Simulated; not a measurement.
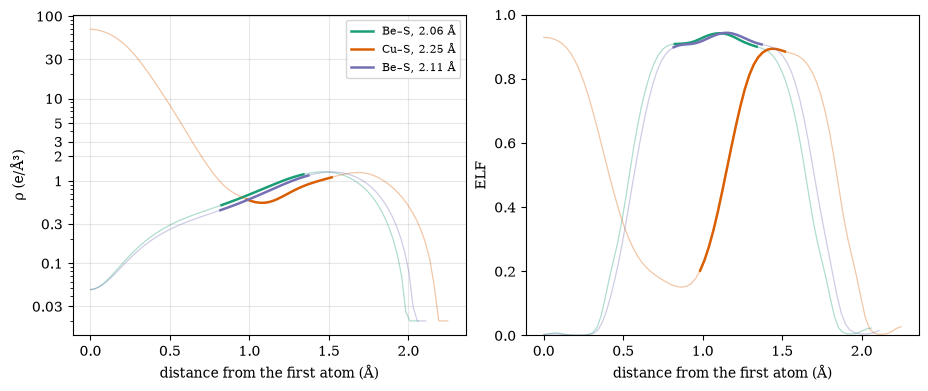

*Be$_{15}$CuS$_{16}$ (cell charge −1, with a compensating background) (cell with a defect). Valence charge density (pseudo) and ELF along straight lines between neighbouring atoms. Thin, pale parts lie inside the atomic spheres.*

The program warned that a starting moment wasn't kept; spin-polarised, but the moments vanished.

These are results of DFT PBE, scalar-relativistic, plane waves, PAW, not measurements.

The density is the valence pseudo-density of a PAW calculation; it isn't the true density close to the nuclei.

```
Cu Be S
1.0
     4.87612    4.87612    4.87612
    -4.87612   -4.87612    4.87612
     4.87612   -4.87612   -4.87612
Cu Be S
1 15 16
Cartesian
  2.4381 2.4381 4.8761
  0.0080 0.0080 9.7219
  4.8681 -2.4077 2.4461
  7.2838 0.0080 2.4461
  4.8681 -2.4684 -2.4461
  -2.4381 -2.4381 4.8761
  -0.0080 -0.0080 4.8458
  0.0080 -2.4077 7.3062
  2.4381 -2.4381 4.8761
  0.0080 -4.8841 0.0303
  2.4381 -2.4381 0.0000
  4.8681 0.0080 0.0303
  2.4684 -4.8681 2.4301
  -2.4077 -4.8841 2.4461
  0.0080 -2.4684 2.4461
  2.4077 -0.0080 2.4301
  6.0169 -1.1408 1.2972
  3.6402 -3.6641 6.0783
  3.6402 -1.2120 3.6740
  1.2120 -3.6402 -1.2022
  3.6641 -1.2359 -1.2022
  1.2359 -6.1120 1.2261
  3.6641 -3.6402 1.2022
  -1.1408 -1.1408 8.4550
  1.2359 -1.2120 6.0783
  -1.1408 -3.7353 1.2972
  1.2120 -1.2359 1.2022
  -1.2359 -3.6402 6.1022
  1.2359 -3.6641 3.6740
  -3.6402 -3.6402 3.6501
  -1.2359 -1.2359 3.6501
  1.1408 1.1408 3.5789
```

Question: Compare the contacts.

Answer: Be–S (2.06 Å): ρ at the midpoint is about 0.72 e/Å³; the ELF peaks at about 0.95 between the atoms: a shared but strongly polarised pair.
Cu–S (2.25 Å): the density is about 0.55 e/Å³ at the midpoint; the ELF peaks at about 0.90 in the valence shell of S, 0.8 Å from its nucleus, and is about 0.45 at the midpoint.
Be–S (2.11 Å): ρ is about 0.67 e/Å³ halfway; the ELF peaks at about 0.95 between the atoms; a polar covalent bond.

Timing: the PBE relaxation behind this (32 atoms in its input) took 25 s of wall time on 4 threads of Arm Neoverse V1, with a peak memory of 1.3 GiB. Launch command: `dft run input.yaml --threads 4 --pin off --max-ram 6144MiB --backend cpu --events-out ev --progress --plain --runs-dir out`. The host was shared, and the program was a development build.
